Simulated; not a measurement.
# Phonon branches of GaN

GaN, hexagonal, space group P6₃mc (No. 186), a = 3.218 Å and c = 5.243 Å. The plot shows phonons computed with PBE from force constants that density-functional perturbation theory gave on 3 × 3 × 2 wavevectors (a plane-wave cutoff of 420 eV and 9 × 9 × 6 k-points), at the computed lattice constants. The density of states beside it is slightly smoothed.

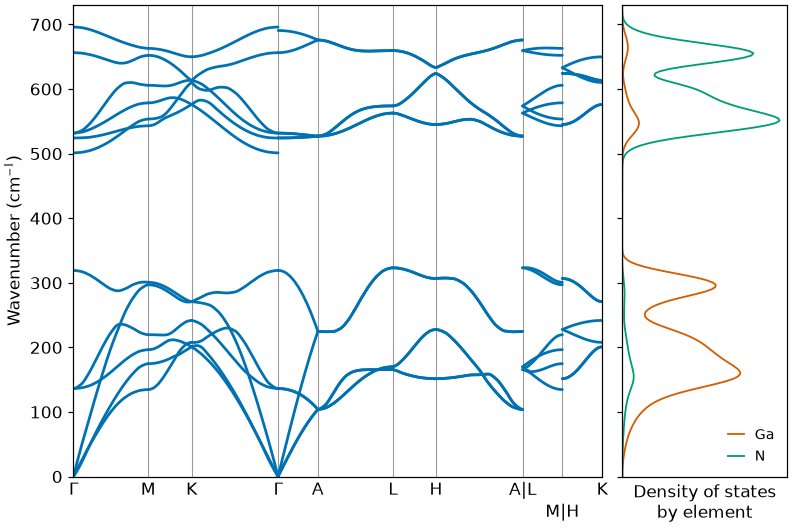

On the lines shown the spectrum ends at 696 cm⁻¹, at Γ. A gap from 323 to 501 cm⁻¹ parts the lower 6 branches from the upper 6. Under the gap Ga carries about 95 % of the kinetic energy, over it N carries about 95 %. At 300 K the thermal energy kT corresponds to 209 cm⁻¹; the harmonic heat capacity then reaches 72 % of the classical 3R per mole of atoms. The zero-point energy comes to 74 meV per atom. The LO–TO splitting is included. It puts the highest mode at Γ, approached from M, at 696 cm⁻¹; without it all modes there would lie at 656 cm⁻¹ or below. The splitting depends on the direction from which Γ is reached, so some branches jump there.

Run time: 5.2 min on 4 threads of Arm Neoverse V1, shared host (DFPT phonons, PBE, GaN, 4 atoms, k-mesh 9×9×6, cutoff 420 eV, q-mesh 3×3×2).
